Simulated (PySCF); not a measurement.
# NaF: the SCF solver's settings

Do solver options change the result for NaF, or only the number of cycles?

Method: each script names its method and basis; program: PySCF 2.14.0.

1 further run of the same task is left out (it didn't finish).

### 1 The system as given

NaF: 2 atoms, charge 0, spin multiplicity 1.

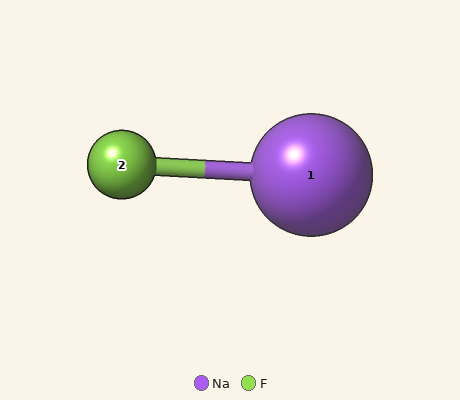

The starting geometry (sodium purple, fluorine green); atoms are numbered from 1 in the order of the file.

### 2 Base script

input.py reads:

```python
from pyscf import gto, dft

mol = gto.M(
    atom='Na 0 0 0; F 0 0 2.037',
    basis='cc-pvdz',
    charge=0,
    spin=0,
    symmetry=True,
    verbose=4,
)
mf = dft.RKS(mol, xc='b3pw91')
mf = mf.density_fit(auxbasis='def2-universal-jkfit')
mf.kernel()
mf.dip_moment()
print('orbital energies (hartree):', mf.mo_energy[..., max(0, mol.nelec[1]-3):mol.nelec[0]+3].round(4))
```

Run with:

```
$ OMP_NUM_THREADS=1 python input.py
```

The log of this run is left out.

Base result: E(SCF) = -262.098914 Eh, 9 cycles, μ = 8.02 D.

The bond length is a typed value, not an optimised one.

### 3 DIIS space 2

Run 1 changes DIIS space: default → 2.

Changes to input.py since step 2:

```diff
@@ -12,2 +12,3 @@
 mf = mf.density_fit(auxbasis='def2-universal-jkfit')
+mf.diis_space = 2
 mf.kernel()
```

Run with:

```
$ OMP_NUM_THREADS=1 python input.py
```

The log of the run (excerpt; [...] marks lines left out):

```text
[lines on the frontier levels of each cycle are left out]
PySCF version 2.14.0

[INPUT] verbose = 4
[INPUT] num. atoms = 2
[INPUT] num. electrons = 20
[INPUT] charge = 0
[INPUT] spin (= nelec alpha-beta = 2S) = 0
[INPUT] symmetry True subgroup None
[INPUT] Mole.unit = angstrom
[INPUT] Symbol           X                Y                Z      unit          X                Y                Z       unit  Magmom
[INPUT]  1 Na     0.000000000000   0.000000000000   0.000000000000 AA    0.000000000000   0.000000000000   0.000000000000 Bohr   0.0
[INPUT]  2 F      0.000000000000   0.000000000000   2.037000000000 AA    0.000000000000   0.000000000000   3.849372115739 Bohr   0.0

nuclear repulsion = 25.7184800594404
point group symmetry = Coov
symmetry origin: [0.         0.         1.73221745]
symmetry axis x: [1. 0. 0.]
symmetry axis y: [0. 1. 0.]
symmetry axis z: [0. 0. 1.]
num. orbitals of irrep A1 = 14
num. orbitals of irrep E1x = 7
num. orbitals of irrep E1y = 7
num. orbitals of irrep E2x = 2
num. orbitals of irrep E2y = 2
number of shells = 10
number of NR pGTOs = 67
number of NR cGTOs = 32
basis = cc-pvdz
ecp = {}

******** <class 'pyscf.df.df_jk.DFSymAdaptedRKS'> ********
method = DFSymAdaptedRKS
initial guess = minao
damping factor = 0
level_shift factor = 0
DIIS = <class 'pyscf.scf.diis.CDIIS'>
diis_start_cycle = 1
diis_space = 2
diis_damp = 0
SCF conv_tol = 1e-09
SCF conv_tol_grad = None
SCF max_cycles = 50
direct_scf = False
XC library pyscf.dft.libxc version 7.0.0
    S. Lehtola, C. Steigemann, M. J.T. Oliveira, and M. A.L. Marques.,  SoftwareX 7, 1–5 (2018)
XC functionals = b3pw91
    A. D. Becke.,  J. Chem. Phys. 98, 5648 (1993)
radial grids:
    Treutler-Ahlrichs [JCP 102, 346 (1995); DOI:10.1063/1.469408] (M4) radial grids

becke partition: Becke, JCP 88, 2547 (1988); DOI:10.1063/1.454033
pruning grids: <function nwchem_prune>
grids dens level: 3
symmetrized grids: True
atomic radii adjust function: <function treutler_atomic_radii_adjust>
small_rho_cutoff = 0
Freeze 0 electrons in irreps []
    20 free electrons in irreps A1 E1x E1y E2x E2y
Set gradient conv threshold to 3.16228e-05
Initial guess from minao.
tot grids = 32368
******** <class 'pyscf.df.df.DF'> ********
auxbasis = def2-universal-jkfit
init E= -261.900572086384
cycle= 1 E= -261.969945407532  delta_E= -0.0694  |g|= 0.825  |ddm|= 0.73
cycle= 2 E= -254.32524479591  delta_E= 7.64  |g|= 4.42  |ddm|= 2.89
cycle= 3 E= -262.093839072624  delta_E= -7.77  |g|= 0.169  |ddm|= 2.77
cycle= 4 E= -262.098753376549  delta_E= -0.00491  |g|= 0.0322  |ddm|= 0.194
cycle= 5 E= -262.098912916067  delta_E= -0.00016  |g|= 0.0029  |ddm|= 0.0278
cycle= 6 E= -262.098913603911  delta_E= -6.88e-07  |g|= 0.00203  |ddm|= 0.00379
cycle= 7 E= -262.098914345623  delta_E= -7.42e-07  |g|= 0.00029  |ddm|= 0.0017
cycle= 8 E= -262.098914360625  delta_E= -1.5e-08  |g|= 2.88e-05  |ddm|= 0.000241
cycle= 9 E= -262.098914360686  delta_E= -6.18e-11  |g|= 2.01e-05  |ddm|= 3.19e-05
Extra cycle  E= -262.098914360517  delta_E= 1.7e-10  |g|= 3.72e-05  |ddm|= 3.78e-05
converged SCF energy = -262.098914360517
Dipole moment(X, Y, Z, Debye):  0.00000,  0.00000, -8.01581
orbital energies (hartree): [-0.2177 -0.2088 -0.2088 -0.0567  0.0085  0.0085]
```

Wall time 1.1 s (1 thread of Arm Neoverse V2, shared host); peak memory 0.15 GiB.

Outcome: E(SCF) = -262.098914 Eh (no change), 9 cycles, μ = 8.02 D.

### 4 Convergence threshold 1e-13 hartree

Run 2 changes convergence threshold: default → 1e-13 hartree.

Changes to input.py since step 2:

```diff
@@ -12,2 +12,3 @@
 mf = mf.density_fit(auxbasis='def2-universal-jkfit')
+mf.conv_tol = 1e-13
 mf.kernel()
```

Run with:

```
$ OMP_NUM_THREADS=1 python input.py
```

The log of the run:

```text
PySCF version 2.14.0

[INPUT] verbose = 4
[INPUT] num. atoms = 2
[INPUT] num. electrons = 20
[INPUT] charge = 0
[INPUT] spin (= nelec alpha-beta = 2S) = 0
[INPUT] symmetry True subgroup None
[INPUT] Mole.unit = angstrom
[INPUT] Symbol           X                Y                Z      unit          X                Y                Z       unit  Magmom
[INPUT]  1 Na     0.000000000000   0.000000000000   0.000000000000 AA    0.000000000000   0.000000000000   0.000000000000 Bohr   0.0
[INPUT]  2 F      0.000000000000   0.000000000000   2.037000000000 AA    0.000000000000   0.000000000000   3.849372115739 Bohr   0.0

nuclear repulsion = 25.7184800594404
point group symmetry = Coov
symmetry origin: [0.         0.         1.73221745]
symmetry axis x: [1. 0. 0.]
symmetry axis y: [0. 1. 0.]
symmetry axis z: [0. 0. 1.]
num. orbitals of irrep A1 = 14
num. orbitals of irrep E1x = 7
num. orbitals of irrep E1y = 7
num. orbitals of irrep E2x = 2
num. orbitals of irrep E2y = 2
number of shells = 10
number of NR pGTOs = 67
number of NR cGTOs = 32
basis = cc-pvdz
ecp = {}

******** <class 'pyscf.df.df_jk.DFSymAdaptedRKS'> ********
method = DFSymAdaptedRKS
initial guess = minao
damping factor = 0
level_shift factor = 0
DIIS = <class 'pyscf.scf.diis.CDIIS'>
diis_start_cycle = 1
diis_space = 8
diis_damp = 0
SCF conv_tol = 1e-13
SCF conv_tol_grad = None
SCF max_cycles = 50
direct_scf = False
XC library pyscf.dft.libxc version 7.0.0
    S. Lehtola, C. Steigemann, M. J.T. Oliveira, and M. A.L. Marques.,  SoftwareX 7, 1–5 (2018)
XC functionals = b3pw91
    A. D. Becke.,  J. Chem. Phys. 98, 5648 (1993)
radial grids:
    Treutler-Ahlrichs [JCP 102, 346 (1995); DOI:10.1063/1.469408] (M4) radial grids

becke partition: Becke, JCP 88, 2547 (1988); DOI:10.1063/1.454033
pruning grids: <function nwchem_prune>
grids dens level: 3
symmetrized grids: True
atomic radii adjust function: <function treutler_atomic_radii_adjust>
small_rho_cutoff = 0
Freeze 0 electrons in irreps []
    20 free electrons in irreps A1 E1x E1y E2x E2y
Set gradient conv threshold to 3.16228e-07
Initial guess from minao.
tot grids = 32368
******** <class 'pyscf.df.df.DF'> ********
auxbasis = def2-universal-jkfit
init E= -261.900572086384
HOMO (E1y) = -0.501343056146995  LUMO (A1) = -0.0875546855342177  gap/eV = 11.25976
cycle= 1 E= -261.969945407532  delta_E= -0.0694  |g|= 0.825  |ddm|= 0.73
HOMO (E1y) = -4.01625133883421e-06  LUMO (A1) = 0.0277448551819193  gap/eV = 0.75509
cycle= 2 E= -254.32524479591  delta_E= 7.64  |g|= 4.42  |ddm|= 2.89
HOMO (E1y) = -0.244977991543778  LUMO (A1) = -0.0551172984797801  gap/eV = 5.16637
cycle= 3 E= -262.093839072624  delta_E= -7.77  |g|= 0.169  |ddm|= 2.77
HOMO (E1y) = -0.187002650155052  LUMO (A1) = -0.0545147675614364  gap/eV = 3.60518
cycle= 4 E= -262.097866594549  delta_E= -0.00403  |g|= 0.0782  |ddm|= 0.193
HOMO (E1y) = -0.204193069083708  LUMO (A1) = -0.0565388350462288  gap/eV = 4.01788
cycle= 5 E= -262.098844074312  delta_E= -0.000977  |g|= 0.0199  |ddm|= 0.041
HOMO (E1y) = -0.208789001381387  LUMO (A1) = -0.0567710661729492  gap/eV = 4.13662
cycle= 6 E= -262.098914205797  delta_E= -7.01e-05  |g|= 0.000841  |ddm|= 0.0141
HOMO (E1y) = -0.208918043941292  LUMO (A1) = -0.0567059383696771  gap/eV = 4.14190
cycle= 7 E= -262.098914353964  delta_E= -1.48e-07  |g|= 0.000181  |ddm|= 0.00092
HOMO (E1y) = -0.208861075327699  LUMO (A1) = -0.0566849088462917  gap/eV = 4.14092
cycle= 8 E= -262.098914360611  delta_E= -6.65e-09  |g|= 2.38e-05  |ddm|= 0.000159
HOMO (E1y) = -0.208853565090485  LUMO (A1) = -0.0566820545399089  gap/eV = 4.14080
cycle= 9 E= -262.098914360755  delta_E= -1.43e-10  |g|= 4.44e-07  |ddm|= 2.79e-05
HOMO (E1y) = -0.208853671374166  LUMO (A1) = -0.0566819889938337  gap/eV = 4.14080
cycle= 10 E= -262.098914360755  delta_E= -3.41e-13  |g|= 1.8e-07  |ddm|= 1.62e-06
HOMO (E1y) = -0.208853639959873  LUMO (A1) = -0.0566819906749423  gap/eV = 4.14080
cycle= 11 E= -262.098914360755  delta_E= 1.71e-13  |g|= 4.39e-09  |ddm|= 1.82e-07
HOMO (E1y) = -0.20885364049233  LUMO (A1) = -0.0566819905525673  gap/eV = 4.14080
cycle= 12 E= -262.098914360755  delta_E= -2.27e-13  |g|= 2.43e-09  |ddm|= 5.04e-09
HOMO (E1y) = -0.208853641042449  LUMO (A1) = -0.0566819905523297  gap/eV = 4.14080
cycle= 13 E= -262.098914360755  delta_E= -5.68e-14  |g|= 8.03e-10  |ddm|= 2.06e-09
HOMO (E1y) = -0.208853641214084  LUMO (A1) = -0.0566819904053868  gap/eV = 4.14080
Extra cycle  E= -262.098914360755  delta_E= 2.27e-13  |g|= 5.53e-10  |ddm|= 3.3e-09
converged SCF energy = -262.098914360755
Dipole moment(X, Y, Z, Debye):  0.00000,  0.00000, -8.01589
orbital energies (hartree): [-0.2177 -0.2089 -0.2089 -0.0567  0.0085  0.0085]
```

It took 1.5 s on 1 thread of Arm Neoverse V2, shared host.

Outcome: E(SCF) = -262.098914 Eh (no change), 13 cycles, μ = 8.02 D.

### 5 Second-order solver on

Run 3 changes second-order solver: off → on.

Changes to input.py since step 2:

```diff
@@ -12,2 +12,3 @@
 mf = mf.density_fit(auxbasis='def2-universal-jkfit')
+mf = mf.newton()
 mf.kernel()
```

Run with:

```
$ OMP_NUM_THREADS=1 python input.py
```

The log of the run:

```text
PySCF version 2.14.0

[INPUT] verbose = 4
[INPUT] num. atoms = 2
[INPUT] num. electrons = 20
[INPUT] charge = 0
[INPUT] spin (= nelec alpha-beta = 2S) = 0
[INPUT] symmetry True subgroup None
[INPUT] Mole.unit = angstrom
[INPUT] Symbol           X                Y                Z      unit          X                Y                Z       unit  Magmom
[INPUT]  1 Na     0.000000000000   0.000000000000   0.000000000000 AA    0.000000000000   0.000000000000   0.000000000000 Bohr   0.0
[INPUT]  2 F      0.000000000000   0.000000000000   2.037000000000 AA    0.000000000000   0.000000000000   3.849372115739 Bohr   0.0

nuclear repulsion = 25.7184800594404
point group symmetry = Coov
symmetry origin: [0.         0.         1.73221745]
symmetry axis x: [1. 0. 0.]
symmetry axis y: [0. 1. 0.]
symmetry axis z: [0. 0. 1.]
num. orbitals of irrep A1 = 14
num. orbitals of irrep E1x = 7
num. orbitals of irrep E1y = 7
num. orbitals of irrep E2x = 2
num. orbitals of irrep E2y = 2
number of shells = 10
number of NR pGTOs = 67
number of NR cGTOs = 32
basis = cc-pvdz
ecp = {}
Freeze 0 electrons in irreps []
    20 free electrons in irreps A1 E1x E1y E2x E2y

******** <class 'pyscf.soscf.newton_ah.SecondOrderDFSymAdaptedRKS'> ********
method = SecondOrderDFSymAdaptedRKS
initial guess = minao
damping factor = 0
level_shift factor = 0
DIIS = <class 'pyscf.scf.diis.CDIIS'>
diis_start_cycle = 1
diis_space = 8
diis_damp = 0
SCF conv_tol = 1e-09
SCF conv_tol_grad = None
SCF max_cycles = 50
direct_scf = False
XC library pyscf.dft.libxc version 7.0.0
    S. Lehtola, C. Steigemann, M. J.T. Oliveira, and M. A.L. Marques.,  SoftwareX 7, 1–5 (2018)
XC functionals = b3pw91
    A. D. Becke.,  J. Chem. Phys. 98, 5648 (1993)
radial grids:
    Treutler-Ahlrichs [JCP 102, 346 (1995); DOI:10.1063/1.469408] (M4) radial grids

becke partition: Becke, JCP 88, 2547 (1988); DOI:10.1063/1.454033
pruning grids: <function nwchem_prune>
grids dens level: 3
symmetrized grids: True
atomic radii adjust function: <function treutler_atomic_radii_adjust>
small_rho_cutoff = 0
******** <class 'pyscf.df.df_jk.DFSymAdaptedRKS'> Newton solver flags ********
SCF tol = 1e-09
conv_tol_grad = None
max. SCF cycles = 50
direct_scf = False
max_cycle_inner = 12
max_stepsize = 0.05
ah_start_tol = 1e+09
ah_level_shift = 0
ah_conv_tol = 1e-12
ah_lindep = 1e-14
ah_start_cycle = 1
ah_max_cycle = 40
ah_grad_trust_region = 2.5
kf_interval = 4
kf_trust_region = 5
canonicalization = True
Set conv_tol_grad to 3.16228e-05
Initial guess from minao.
tot grids = 32368
******** <class 'pyscf.df.df.DF'> ********
auxbasis = def2-universal-jkfit
HOMO (E1y) = -0.501343056146995  LUMO (A1) = -0.0875546855342177  gap/eV = 11.25976
Initial guess E= -261.969945407532  |g|= 0.824707
macro= 0  E= -262.046300617159  delta_E= -0.0763552  |g|= 0.339651  3 KF 17 JK
macro= 1  E= -262.093235243961  delta_E= -0.0469346  |g|= 0.311398  2 KF 8 JK
macro= 2  E= -262.098908138229  delta_E= -0.00567289  |g|= 0.00797812  3 KF 9 JK
macro= 3  E= -262.098914360747  delta_E= -6.22252e-06  |g|= 0.00024689  2 KF 7 JK
macro= 4  E= -262.098914360747  delta_E= 5.68434e-14  |g|= 4.18193e-06  1 KF 2 JK
Canonicalize SCF orbitals
macro X = 5  E=-262.098914360747  |g|= 4.18193e-06  total 12 KF 49 JK
converged SCF energy = -262.098914360747

WARN: Orbital degeneracy broken

Dipole moment(X, Y, Z, Debye):  0.00000,  0.00000, -8.01588
orbital energies (hartree): [-0.2177 -0.2089 -0.2089 -0.0567  0.0085  0.0085]
```

Wall time 2.6 s (1 thread of Arm Neoverse V2, shared host).

This run: E(SCF) = -262.098914 Eh (no change), 5 macro-iterations, μ = 8.02 D.

(Continued in part 2 of 2.)
